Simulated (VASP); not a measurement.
# EuCd₂As₂: zone-centre modes as displacements

EuCd₂As₂, trigonal, space group P3̄m1 (No. 164), with a = 4.498 Å and c = 7.242 Å. Drawn are three of the zone-centre modes. The arrows give direction and relative size of each atom's displacement. Modes computed with PBE in VASP (9 × 9 × 6 k-points), at the computed lattice constants.

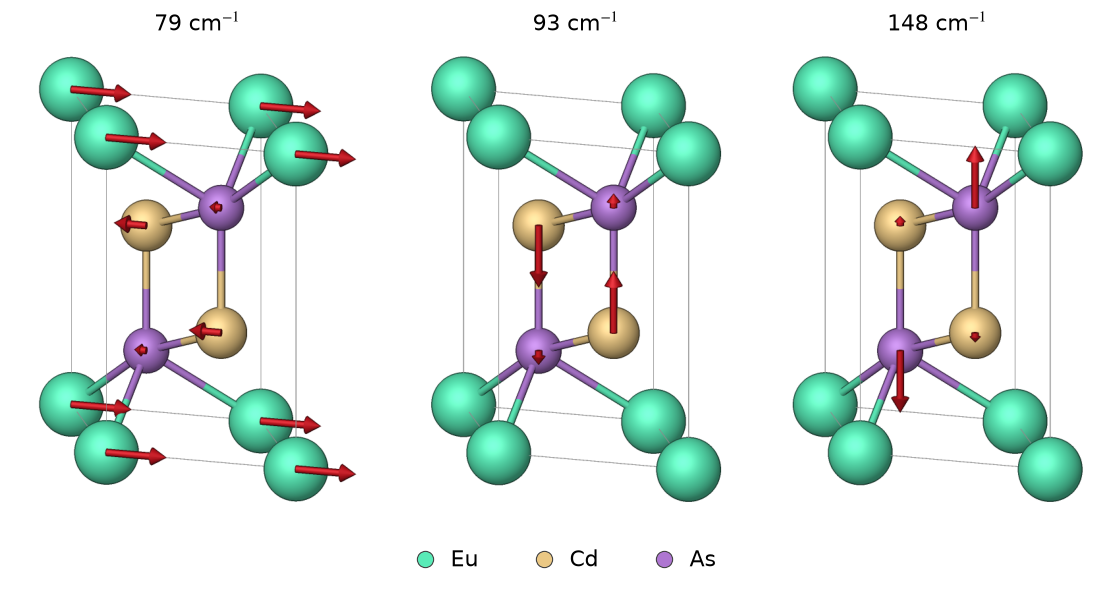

- The mode at 79 cm⁻¹ is twofold, so the motion can also point elsewhere; in it Eu has 68 % of the kinetic energy.
- The mode at 93 cm⁻¹: only Cd and As atoms move.
- The mode at 148 cm⁻¹: the Eu atom stays at rest and the Cd atoms and the As atoms move.

The run is spin-polarised.

Cost of the run (VASP, finite displacements, PBE, spin-polarised, EuCd2As2, 5 atoms, k-mesh 9×9×6, cutoff 450 eV): 14 min of wall time on 8 MPI ranks of Intel Xeon 6975P-C (Granite Rapids), shared host.
